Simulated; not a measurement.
Run report: Cu, single-point calculation

Cu (P1, 8 atoms in the cell), computed with DFT PBEsol, scalar-relativistic, plane waves, PAW, PAW set soft_1, no spin polarisation.

The structure derives from a Materials Project entry. Figures and captions count atoms from 1; the log counts them from 0 in places.

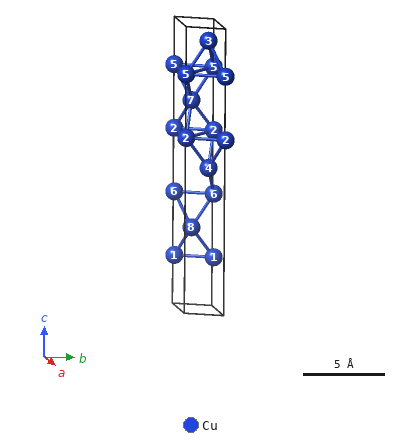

**Figure 1.** The input geometry (ball-and-stick view of the cell of the calculation, set on other vectors, seen slightly off an axis; atoms are numbered from 1 in the order of the input). Near neighbours in the crystal (not all of them lie inside the picture): Cu has 9 Cu at 2.52 Å; Cu has 12 Cu at 2.52 Å.

### The input
```yaml
crystal:
  lattice:
    - [-2.5195435222, 0.0, 0.0]
    - [-1.2597717611, -2.1819886961, 0.0]
    - [-0.2099619602, 0.3636647827, 18.6659939893]
  atoms:
    - { symbol: Cu, position: [-0.1378341578, 0.1378341578, 0.8270049467] }
    - { symbol: Cu, position: [-0.064322607, 0.064322607, 0.3859356418] }
    - { symbol: Cu, position: [0.3241443895, 0.3425222772, 0.0551336631] }
    - { symbol: Cu, position: [0.2506328387, 0.416033828, 0.496202968] }
    - { symbol: Cu, position: [0.9724331684, 1.0275668316, 0.1654009893] }
    - { symbol: Cu, position: [0.8989216176, 1.1010783824, 0.6064702943] }
    - { symbol: Cu, position: [0.6207219474, 0.7126113859, 0.2756683156] }
    - { symbol: Cu, position: [0.5472103966, 0.7861229368, 0.7167376205] }
basis:
  ecutwfc: 520.0
kpoints:
  mp_grid: { grid: [17, 17, 3] }
hamiltonian:
  xc: pbesol
  pseudopotentials: { kind: paw, paw: { folder: soft_1 } }
scf:
  occupations: { method: gaussian, width: 0.15 }
output:
  forces: true
  stress: true
  eigenvalues: true
  write_density: true
  write_potential: true
  elf: true
  volumetric_format: npy
```

Launched with:
```bash
dft run input.yaml --threads 4 --pin off --max-ram 8192MiB --backend cpu --events-out ev --progress --plain --runs-dir out
```

### The program's output
```
Warning: [file] the record states the generating functional pbe (its physics header spells it `PBE`), which answers neither for hamiltonian.xc's functional nor for the pbesol family's — results may be inconsistent (PPs are generated against a specific XC)
Engine: dft, x86_64-unknown-linux-gnu
Pseudopotentials: kind: paw
Pseudopotential: Cu, paw, valence charge 19, recommended cutoff 420 eV (normal), [file]
Functional definition: PBEsol
  exchange = pbesol_x
  correlation = pbesol_c
Crystal: 8 atoms, lattice volume = 102.618 Å³
Basis set: ecut = 520 eV, 2787 PW (Γ), exchange–correlation on 40×40×288 points (8 copies of the dense FFT grid, shifted against one another)
Bands: 92, of which v1, the nominal top of the filled ones, is band 76 counted from 1 (75 counted from 0)
Symmetry: 1 space group operations
Space group: P1 (ITA 1), of the structure as read, at distance tolerance 4.7e-5 Å
k-points: 434 of 867 (time reversal used)
Non-local potential: Cu, projectors of the file, l = 0: 3, l = 1: 2, l = 2: 3, l = 3: 1
PAW form: soft (Blöchl's): semilocal exchange-correlation on the pseudo side does not see the compensation charge
PAW frozen core: Cu, regenerated for the run's functional, and the local potential with it (the file was generated under x = pbe(κ = 0.804, μ = 0.2195149727645171), c = pbe(β = 0.06672455060314922))
PAW one-centre angular grid: Cu, 590 points (default); XC on 64 Gauss nodes
Initial density: superposition of atomic densities (chi_scale 0.1, normalization cell)
Initial wavefunctions: pseudopotential atomic-orbital guess
Functional: x = pbesol(κ = 0.804, μ = 0.12345679012345678), c = pbesol(β = 0.046)
SCF iter   1: F=—  HF=-52717.681700 eV  |F-HF|=—  |Δ(HF+E_count)|=         —  Δρ=2.78e-1  dr2=4.69e1  ethr=3.10e-3  ⟨swp⟩=5.0  Hψ=131920  notcnv=0  defer=1191
preconditioner: auto → LDOS  [metal: Δε(μ)=0.005 eV  Ē_g=9.567 eV  σ=0.150 eV  W_gap=0.02  n_scr=34 (ndim 8)  ℏωp=34.4 eV  f_vac=0.105  D(μ)=3.71/eV (n_scr^D=14)  β→1.0]
SCF iter   2: F=—  HF=-52782.858089 eV  |F-HF|=—  |Δ(HF+E_count)|=    6.52e1  Δρ=5.97e-1  dr2=1.98e2  ethr=3.10e-3  ⟨swp⟩=4.0  Hψ=127747  notcnv=0  defer=3885  recentre
SCF iter   3: F=—  HF=-52709.749499 eV  |F-HF|=—  |Δ(HF+E_count)|=    7.31e1  Δρ=6.77e-2  dr2=3.55e0  ethr=3.10e-3  ⟨swp⟩=4.0  Hψ=113572  notcnv=0  defer=4342
SCF iter   4: F=—  HF=-52709.334775 eV  |F-HF|=—  |Δ(HF+E_count)|=   4.15e-1  Δρ=3.81e-2  dr2=8.22e-1  ethr=2.34e-3  ⟨swp⟩=2.2  Hψ=65890  notcnv=0  defer=4121
SCF iter   5: F=—  HF=-52709.177829 eV  |F-HF|=—  |Δ(HF+E_count)|=   1.57e-1  Δρ=1.06e-2  dr2=1.32e-1  ethr=5.41e-4  ⟨swp⟩=2.0  Hψ=62092  notcnv=0  defer=4198
SCF iter   6: F=—  HF=-52709.176353 eV  |F-HF|=—  |Δ(HF+E_count)|=   1.48e-3  Δρ=2.98e-3  dr2=7.87e-3  ethr=8.68e-5  ⟨swp⟩=1.9  Hψ=44917  notcnv=0  defer=4198
SCF iter   7: F=—  HF=-52709.176763 eV  |F-HF|=—  |Δ(HF+E_count)|=   4.10e-4  Δρ=1.07e-3  dr2=1.02e-3  ethr=5.18e-6  ⟨swp⟩=2.0  Hψ=52751  notcnv=0  defer=4198
SCF iter   8: F=—  HF=-52709.177081 eV  |F-HF|=—  |Δ(HF+E_count)|=   3.18e-4  Δρ=9.90e-4  dr2=8.10e-4  ethr=6.69e-7  ⟨swp⟩=2.0  Hψ=54805  notcnv=0  defer=4198
SCF iter   9: F=—  HF=-52709.177064 eV  |F-HF|=—  |Δ(HF+E_count)|=   1.68e-5  Δρ=5.94e-4  dr2=2.94e-4  ethr=5.33e-7  ⟨swp⟩=1.5  Hψ=40615  notcnv=0  defer=4198
SCF iter  10: F=—  HF=-52709.177034 eV  |F-HF|=—  |Δ(HF+E_count)|=   3.04e-5  Δρ=1.06e-4  dr2=1.20e-5  ethr=1.93e-7  ⟨swp⟩=2.6  Hψ=50674  notcnv=0  defer=4198
SCF iter  11: F=—  HF=-52709.177029 eV  |F-HF|=—  |Δ(HF+E_count)|=   4.71e-6  Δρ=2.93e-5  dr2=8.64e-7  ethr=7.92e-9  ⟨swp⟩=2.4  Hψ=50379  notcnv=0  defer=4198
SCF iter  12: F=—  HF=-52709.177029 eV  |F-HF|=—  |Δ(HF+E_count)|=   1.03e-7  Δρ=1.95e-5  dr2=3.30e-7  ethr=5.68e-10  ⟨swp⟩=2.0  Hψ=51899  notcnv=0  defer=4198
SCF iter  13: F=—  HF=-52709.177029 eV  |F-HF|=—  |Δ(HF+E_count)|=   5.17e-9  Δρ=1.11e-5  dr2=1.25e-7  ethr=2.17e-10  ⟨swp⟩=2.0  Hψ=52028  notcnv=0  defer=4198
SCF iter  14: F=-52709.177029 eV  HF=-52709.177029 eV  |F-HF|=8.51e-9  |Δ(HF+E_count)|=   5.55e-9  Δρ=3.09e-6  dr2=1.13e-8  ethr=6.58e-11  ⟨swp⟩=14.4  Hψ=298434  notcnv=0
SCF 1 converged in 14 iterations: F = -52709.177029 eV  dr2 = 1.13e-8
  greatest PAW one-centre occupation: 1.000 electrons in one spin orbital (limit 2), on the Cu atom at site 0 (counted from 0), in its partial waves of l = 0
```

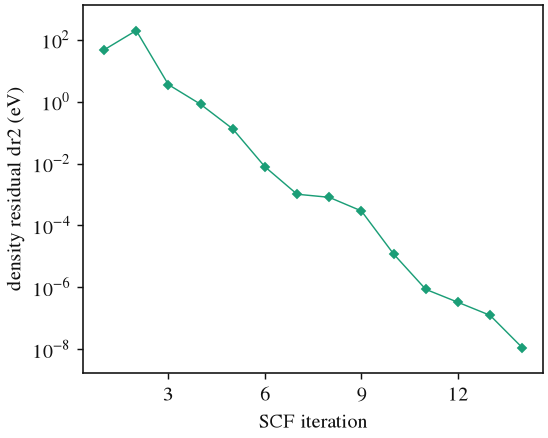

**Figure 2.** Convergence of the self-consistent field: density residual dr2 against the SCF iteration. The residual comes down, with one marked jump up, by a factor of about 4, at step 2.

```
SCF converged after 14 iterations
Free energy (F): -52709.177029 eV
Harris-Foulkes:  -52709.177029 eV  (|F-HF|=8.51e-9)
Internal energy: -52709.145017 eV  (E = F + TS)
E sigma→0 (E₀):  -52709.161023 eV
Entropy (-TS):   -0.032012 eV (-4.001 meV/atom)
Fermi energy:    14.550212 eV
--- Per-component energies (eV) ---
  E_band       = -3208.727467
  E_kinetic    = 2098.371941
  E_local      = -53408.138963  (includes V_loc(G=0)·N_el)
  E_nonlocal   = 7138.489456
  E_hartree    = 23802.014900
  E_xc         = -549.402294
  E_vxc        = -712.075803  (∫ρ·V_xc dr)
  E_paw        = -14234.982088  (= ΣΔE_a)
  E_vpaw       = -5929.420916  (= ΣTr[D̂ρ^β])
  E_aug_tail   = 0.002801  (compensation charges beyond the density's cutoff)
  E_ewald      = -17557.150391
  E_core_change = 1.649621  (= ΣΔE_core)
  E_smearing   = -0.032012  (= −TS)
  E_closure    = -0.000000  (closes the sum)
  Σ components = -52709.177029   (vs F -52709.177029, Δ=0.00e0)
--- Forces (eV/Å), atoms counted from 1 ---
  atom   1  Cu    -0.00007134    -0.00000645     0.06882159
  atom   2  Cu    -0.00000579     0.00004582     0.02491910
  atom   3  Cu     0.00007798    -0.00000396    -0.03270658
  atom   4  Cu     0.00004888     0.00005347    -0.03153743
  atom   5  Cu     0.00000563     0.00001205    -0.09884388
  atom   6  Cu    -0.00001740    -0.00002802     0.05509606
  atom   7  Cu    -0.00002007    -0.00007299    -0.04612321
  atom   8  Cu    -0.00001761     0.00000025     0.06036735
  max |Σ_I F_I| component: 7.00e-6 eV/Å
--- Stress (GPa, compression-positive) ---
       -2.422548      -0.000345       0.000232
       -0.000345      -2.422116       0.000380
        0.000232       0.000380      -1.263710
  P = ⅓ Tr σ = -2.0361 GPa (-20.361 kbar)
--- Band table (eV; the first three rows and the last of 434) ---
  k-point 0: bands = ["-97.8660", "-97.8634", "-97.8561", "-97.8492", "-97.8154", "-97.8081", "-97.5114", "-97.5108", "-55.4310", "-55.4082", "-55.3742", "-55.3400", "-55.3399", "-55.3397", "-55.3370", "-55.3369", "-55.3290", "-55.3290", "-55.3213", "-55.3213", "-55.3167", "-55.3089", "-55.2887", "-55.2886", "-55.2825", "-55.2825", "-55.0142", "-55.0142", "-55.0125", "-55.0125", "-54.9815", "-54.9811", "4.8716", "5.2790", "5.9055", "6.7540", "7.6307", "8.5315", "8.9720", "9.1514", "11.1508", "11.1608", "11.3002", "11.3370", "11.3512", "11.3513", "11.3660", "11.3660", "11.4149", "11.4149", "11.4537", "11.4754", "11.4754", "11.5133", "11.5133", "11.5429", "11.5429", "11.7477", "11.7741", "11.7741", "11.7879", "11.7879", "12.1398", "12.1398", "12.1908", "12.2421", "12.2421", "12.3443", "12.3443", "12.4943", "12.4943", "12.6315", "12.6316", "12.7539", "12.7540", "12.8878", "12.8881", "12.9062", "12.9063", "13.4433", "14.5715", "19.4992", "20.1983", "23.8321", "24.0462", "28.8646", "29.4709", "34.5954", "35.3244", "36.1091", "36.3553", "36.6913"]
  k-point 1: bands = ["-97.8660", "-97.8634", "-97.8561", "-97.8492", "-97.8154", "-97.8081", "-97.5114", "-97.5108", "-55.4310", "-55.4082", "-55.3742", "-55.3400", "-55.3400", "-55.3397", "-55.3370", "-55.3369", "-55.3290", "-55.3290", "-55.3213", "-55.3213", "-55.3167", "-55.3089", "-55.2887", "-55.2886", "-55.2825", "-55.2825", "-55.0142", "-55.0142", "-55.0125", "-55.0125", "-54.9815", "-54.9811", "4.8729", "5.2732", "5.9201", "6.7252", "7.6759", "8.4791", "9.0116", "9.1366", "11.1549", "11.1609", "11.3040", "11.3346", "11.3513", "11.3513", "11.3660", "11.3660", "11.4149", "11.4149", "11.4658", "11.4753", "11.4754", "11.5133", "11.5133", "11.5429", "11.5429", "11.6416", "11.7741", "11.7742", "11.7879", "11.7879", "12.1398", "12.1398", "12.2421", "12.2421", "12.3443", "12.3443", "12.4149", "12.4942", "12.4943", "12.6316", "12.6316", "12.7538", "12.7539", "12.8881", "12.8881", "12.9061", "12.9062", "13.1963", "14.7200", "19.0692", "21.0497", "22.4184", "25.5641", "27.3523", "31.0307", "33.0434", "36.1079", "36.3204", "36.4861", "36.8526"]
  k-point 2: bands = ["-97.8656", "-97.8629", "-97.8557", "-97.8489", "-97.8150", "-97.8077", "-97.5110", "-97.5104", "-55.4298", "-55.4075", "-55.3744", "-55.3447", "-55.3409", "-55.3403", "-55.3394", "-55.3379", "-55.3301", "-55.3298", "-55.3253", "-55.3220", "-55.3160", "-55.3093", "-55.2918", "-55.2895", "-55.2857", "-55.2833", "-55.0174", "-55.0158", "-55.0150", "-55.0133", "-54.9811", "-54.9807", "4.9865", "5.3923", "6.0162", "6.8604", "7.7327", "8.6247", "9.0571", "9.2263", "11.0957", "11.1254", "11.2472", "11.2749", "11.3243", "11.3509", "11.3914", "11.3946", "11.4009", "11.4189", "11.4549", "11.4789", "11.5084", "11.5109", "11.5524", "11.5531", "11.5796", "11.6490", "11.7489", "11.7869", "11.8083", "11.8236", "11.9709", "12.1079", "12.1151", "12.2305", "12.2314", "12.3435", "12.3613", "12.4918", "12.5131", "12.5856", "12.6324", "12.7088", "12.7570", "12.8657", "12.8899", "12.9076", "13.0298", "13.9413", "14.7811", "19.5589", "20.2659", "23.9174", "24.1417", "28.9596", "29.5603", "34.3977", "34.6004", "34.7877", "35.1708", "35.4496"]
  k-point 433: bands = ["-97.8520", "-97.8484", "-97.8455", "-97.8408", "-97.8039", "-97.7965", "-97.4997", "-97.4990", "-55.4426", "-55.4417", "-55.4324", "-55.4272", "-55.3942", "-55.3919", "-55.3706", "-55.3691", "-55.3651", "-55.3603", "-55.3536", "-55.3506", "-55.3435", "-55.3396", "-55.3219", "-55.3145", "-55.3139", "-55.3086", "-55.1094", "-55.1077", "-55.0407", "-55.0390", "-54.9715", "-54.9712", "9.3006", "9.3988", "9.4778", "9.5869", "9.7003", "9.7651", "9.9420", "10.0744", "10.1278", "10.2223", "10.3170", "10.4956", "10.7876", "11.0246", "11.1183", "11.2065", "11.3584", "11.4586", "11.5468", "11.7059", "11.7412", "11.9248", "11.9787", "12.0499", "12.3094", "12.3666", "12.4515", "12.6362", "12.7154", "12.7683", "12.8191", "12.8496", "12.8669", "12.8912", "12.9118", "12.9282", "12.9437", "12.9682", "13.1222", "13.1328", "14.2950", "14.6403", "14.9429", "15.2819", "15.7359", "15.9857", "16.1777", "16.2081", "19.3375", "19.4451", "19.5800", "19.9737", "20.7940", "21.6823", "22.4084", "22.5441", "23.6418", "24.9103", "25.6846", "26.0742"]
```

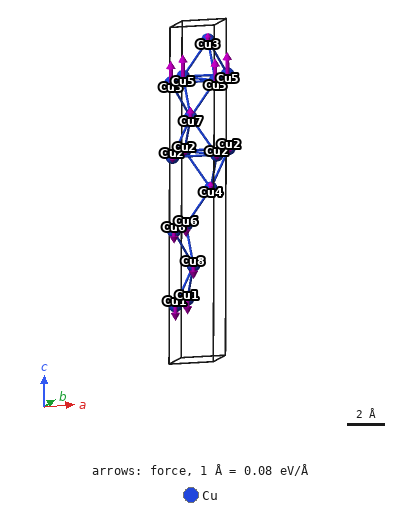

**Figure 3.** Forces on the atoms as pink arrows (ball-and-stick view of the cell of the calculation, set on other vectors, seen slightly off an axis; atoms are numbered from 1 in the order of the input). The largest act on Cu5 (0.10 eV/Å); Cu1 (0.07 eV/Å); Cu6, Cu8 (0.06 eV/Å); Cu7 (0.05 eV/Å), among others. The geometry is not a stationary point of this energy.

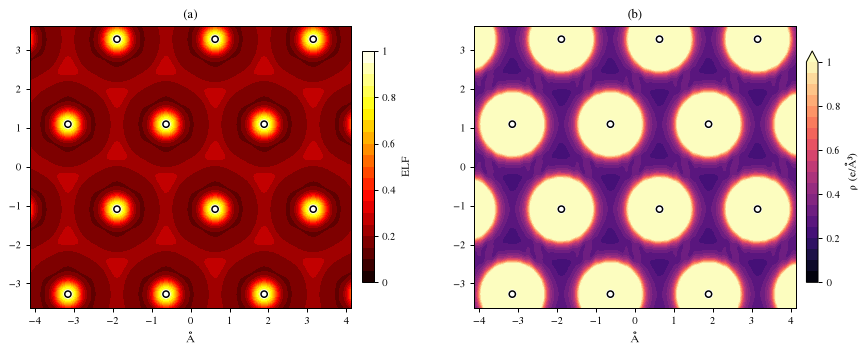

**Figure 4.** (a) electron localisation function; (b) valence charge density (pseudo) on the (001) plane of the conventional cell. Circles mark the nuclei in the plane (Cu). Atoms in the plane: Cu. Cu–Cu (2.52 Å): the density is about 0.33 e/Å³ at the midpoint, with its minimum of 0.27 e/Å³ about 1.1 Å from Cu; the ELF is about 0.20 at the midpoint (no localised pair between them). Away from the nuclei the density in this plane falls to 0.23 e/Å³ at its lowest. The strong features right at Cu lie inside the PAW spheres (semicore, d or f shells) and say nothing about bonding. In a PAW calculation such maps are meaningful between the atoms, not at the nuclei.

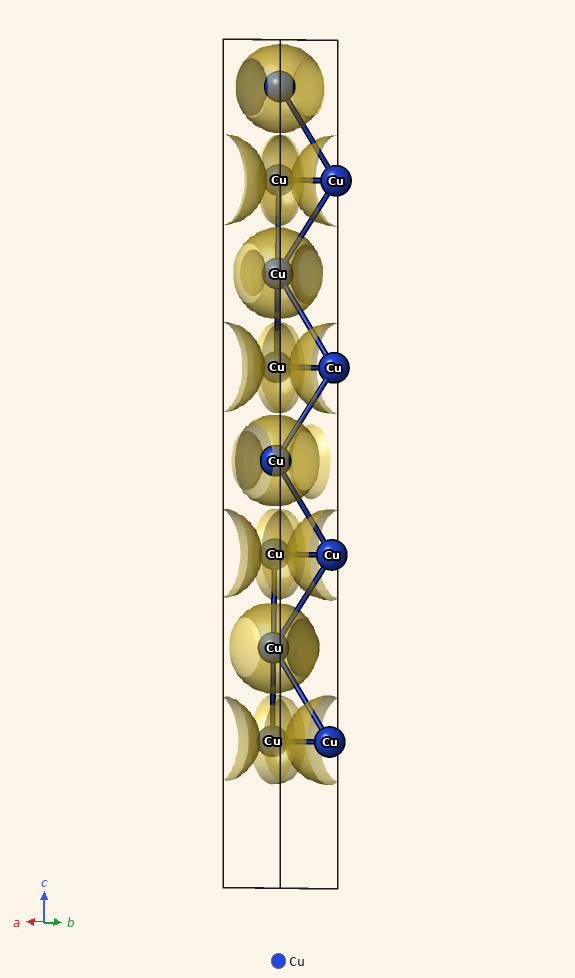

**Figure 5.** Isosurface of the valence charge density (pseudo) at 0.4 e/Å³ (yellow), seen along [110]. Sticks mark near contacts. The outline is the cell set on symmetry axes. At this value the density breaks into separate islands; it holds about 90 % of the electrons treated as valence (semicore included). It is pinched off along the Cu–Cu (2.52 Å) contacts. On the grid the lowest density along these lines, outside the cores, is 0.27 e/Å³ (Cu–Cu, 2.52 Å).

### Key numbers

| quantity | value |
| --- | --- |
| outcome | converged |
| space group (tolerance 0.01 Å) | P1 (1) |
| electrons treated | 152 |
| free energy | −52709.1770 eV |
| Fermi energy | 14.550 eV |
| gap on the k-point mesh | none (metallic) |
| pressure | −2.04 GPa |
| largest force (length of the vector) | 0.099 eV/Å |
| hardware | 4 threads of AMD EPYC (Zen 3), 32 GiB of memory available, shared host |
| wall time | 3.5 min (CPU time 14 min) |
| peak memory | 3.5 GiB |

### Remarks

The program warns: the PAW datasets were made with another functional.
